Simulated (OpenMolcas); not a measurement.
# SO2 (sulfur dioxide): a chain of runs

Aim: a single-point energy (HF/ANO-RCC-MB), then a single-point energy (CASSCF(2,2)/ANO-RCC-VDZP), then an energy scan (CASPT2(2,2)/ANO-RCC-VDZP), then an energy scan (SC-NEVPT2(2,2)/ANO-RCC-VDZP), then an energy scan (MC-PDFT[tPBE](2,2)/ANO-RCC-VDZP) of SO2 (sulfur dioxide). 

The results are computed with OpenMolcas 26.06.

**What is known from experiment.**

In its ground state SO$_2$ is a bent molecule with two equivalent, short S–O bonds of multiple-bond character, whose motions are a symmetric stretch $\nu_1$, a bend $\nu_2$ and an antisymmetric stretch $\nu_3$.

For the ground state, FTIR absorption of 1000 µL/L SO$_2$ in SF$_6$ at about atmospheric pressure has its characteristic peak at $1360$ cm$^{-1}$ [2]. The source calls this the symmetrical stretch [2], but the position is that of $\nu_3$; $\nu_1$ lies well below it. The monomer in its stable site in solid argon at 10 K has $\nu_3$ at $1355.0$ cm$^{-1}$ [3], and the small difference may come from the matrix.

Most of the values here are for the excited $\tilde{C}\,^1B_2$ state. Its 0–0 origin, from rotationally resolved UV spectra of earlier work, is $42573.450 \pm 0.004$ cm$^{-1}$ (uncertainties for this state are $2\sigma$) [1]. This origin includes the change in zero-point energy, which puts it roughly 700 cm$^{-1}$ below the difference between the potential minima. The same earlier work gives $\nu_2 = 377.483 \pm 0.004$ cm$^{-1}$, and a Coriolis-deperturbed fit based on earlier data gives $\nu_1 = 960.047 \pm 0.019$ cm$^{-1}$ [1].

IR-UV double resonance fluorescence in a supersonic jet places the $\nu_3$ fundamental at $212.576 \pm 0.006$ cm$^{-1}$ and the deperturbed levels $(0,0,3)$ and $(0,0,5)$ at $890.943 \pm 0.011$ and $1595.795 \pm 0.013$ cm$^{-1}$ [1]. The step from one to three quanta is thus 678 cm$^{-1}$, more than three times the fundamental, so no harmonic ladder describes this mode. Combination levels include $(0,1,1)$ at $582.196 \pm 0.010$ cm$^{-1}$, also deperturbed, and $(1,0,1)$ at $1261.311 \pm 0.007$ cm$^{-1}$ [1].

The effective rotational constants of the $\tilde{C}$ zero-point level, again from earlier work, are $A = 1.15050 \pm 0.00009$, $B = 0.34751 \pm 0.00005$ and $C = 0.26537 \pm 0.00004$ cm$^{-1}$ [1]. With one quantum of $\nu_3$ they become $1.1474 \pm 0.0016$, $0.3444 \pm 0.0005$ and $0.2614 \pm 0.0004$ cm$^{-1}$ [1].

In the absorption band between 190 and 220 nm, trace SO$_2$ in SF$_6$ has a peak at $205.79$ nm, located from the common zero of first-derivative spectra taken with an excimer lamp [4]. It is a single vibronic feature and not a vertical excitation energy.

Double ionisation of an effusive jet by $40.81$ eV photons, followed by electron and ion coincidences, yields O$_2^+$ + S$^+$ with an onset at about $35.3$ eV and peak intensity at about $36.2$ eV [5]. The channel arises from dication states in the region of $^3B_1$, $^1B_1$ and $^1B_2$, and its onset is well above the thermodynamic threshold for ground-state products [5].

Sources

[1] "Observation of b$_2$ symmetry vibrational levels of the SO$_2$ $\tilde{\mbox{C}}$ $^1$B$_2$ state: Vibrational level staggering, Coriolis interactions, and rotation-vibration constants" (2016, arXiv:1604.06817)
[2] "Electrochemical and Infrared Absorption Spectroscopy Detection of SF6 Decomposition Products" (2017, doi:10.3390/s17112627)
[3] "Structure and IR Spectroscopic Properties of HNCO Complexes with SO2 Isolated in Solid Argon" (2021, doi:10.3390/molecules26216441)
[4] "Application of Excimer Lamp in Quantitative Detection of SF6 Decomposition Component SO2" (2021, doi:10.3390/s21248165)
[5] "Abiotic molecular oxygen production -- ionic pathway from sulphur dioxide" (2021, arXiv:2108.12672)

The runs below aren't set against these values.

### Step 1. Starting point

The species is SO2 (3 atoms), meant as a singlet with charge 0. As SMILES, `O=S=O`. The coordinates come from a PBE0-D4/def2-TZVP relaxation.

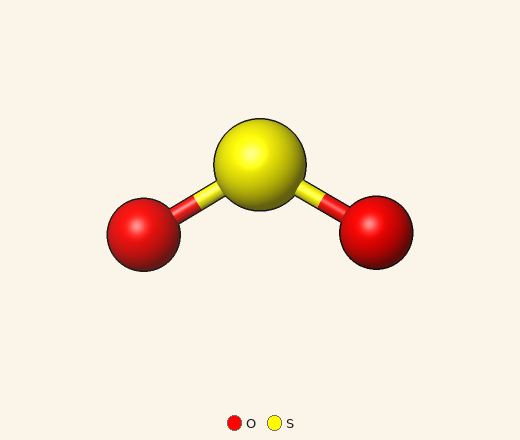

The structure, seen from a chosen angle (oxygen red, sulfur yellow).

### Step 2. The energy at HF/ANO-RCC-MB (DKH2) (run 1)

The input, geom.xyz:

```xyz
3

O     -0.974420     0.645900    -0.459510
S      0.269520     0.357380     0.186790
O      0.704900    -1.003280     0.272720
```

The input, step1.input:

```
>>> EXPORT MOLCAS_PRINT=2

&GATEWAY
 Coord
 geom.xyz
 Basis
 ANO-RCC-MB
 Group
 NoSym

&SEWARD

&SCF
 PrOrbitals
 0

&LOCALISATION
 Occupied
 Freeze
 Pipek-Mezey

&LOCALISATION
 FileOrb
 $Project.LocOrb
 Virtual
 Pipek-Mezey
```

Run with:

```bash
$ export MOLCAS_MEM=1860
$ pymolcas step1.input > step1.log
```

What it wrote, cut to the lines that bear on the results:

```text
--- Start Module: gateway ---
[...]
--- Stop Module: gateway /rc=_RC_ALL_IS_WELL_ ---
[...]
      Basis functions           19
[...]
       Convergence after  10 Iterations
[...]
::    Total SCF energy                               -547.9312365396
[...]
      Total spin, S                                     0.0000000000
[...]
      Total electronic charge=   32.000000
      Total            charge=   -0.000000
[...]
      Dipole Moment (debye):
      Origin of the operator (angstrom)=    0.0673    0.0893    0.0467
                   X=  1.2220E+00               Y=  1.6203E+00               Z=  8.4690E-01           Total=  2.1991E+00
      Quadrupole Moment (debye*angstrom):
[...]
--- Start Module: localisation ---
[...]
--- Stop Module: localisation /rc=_RC_ALL_IS_WELL_ ---
--- Start Module: localisation ---
[...]
--- Stop Module: localisation /rc=_RC_ALL_IS_WELL_ ---
[...]
```

Wall time 2.3 s (1 thread of Arm Neoverse V1, shared host); peak memory 0.37 GiB.

### Step 3. A single-point energy at CASSCF(2,2)/ANO-RCC-VDZP (DKH2) (run 2)

geom.xyz is that of step 2.

The input, step2.inp:

```
&GATEWAY
Coord = geom.xyz
Basis = ANO-RCC-MB
Group = NoSym
&SEWARD
&RASSCF
FileOrb = $CurrDir/step1.LocOrb
Alter = 2
1 11 16
1 17 19
Spin = 1
Nactel = 2 0 0
Inactive = 15
Ras2 = 2
OrbListing = Nothing
>>> COPY $Project.RunFile RUNFIL1
>>> COPY $Project.RasOrb INPORB
&GATEWAY
Coord = geom.xyz
Basis = ANO-RCC-VDZP
Group = NoSym
&SEWARD
>>> COPY $Project.RunFile RUNFIL2
&EXPBAS
&RASSCF
FileOrb = $Project.ExpOrb
Spin = 1
Nactel = 2 0 0
Inactive = 15
Ras2 = 2
OrbListing = Nothing
OrbAppear = Compact
```

Run with:

```bash
$ export MOLCAS_MEM=1860
$ pymolcas step2.inp > step2.log
```

What it wrote, cut to the lines that bear on the results:

```text
--- Start Module: gateway ---
[...]
      Basis functions           19
[...]
      Number of active orbitals                  2
[...]
      Spin quantum number                      0.0
[...]
      Active orbitals                            2
[...]
      Number of CSFs                             3
[...]
      Number of root(s) required                 1
[...]
      Convergence after 16 iterations
[...]
      printout of CI-coefficients larger than  0.05 for root  1
      energy=    -547.946922
      conf/sym  11     Coeff  Weight
             1  20   0.99430 0.98862
             3  02  -0.10666 0.01138
      Natural orbitals and occupation numbers for root  1
      sym 1:   1.977249   0.022751
      ************************************************************************************************************************
      *                                                    Final results                                                     *
[...]
::    RASSCF root number  1 Total energy:   -547.94692177
[...]
      Basis functions           46
[...]
      Convergence after 23 iterations
[...]
::    RASSCF root number  1 Total energy:   -548.47440989
[...]
      Total electronic charge=   32.000000
      Total            charge=   -0.000000
[...]
```

Wall time 6.3 s (1 thread of Arm Neoverse V1, shared host); peak memory 0.38 GiB.

(Continued in part 2 of 4.)
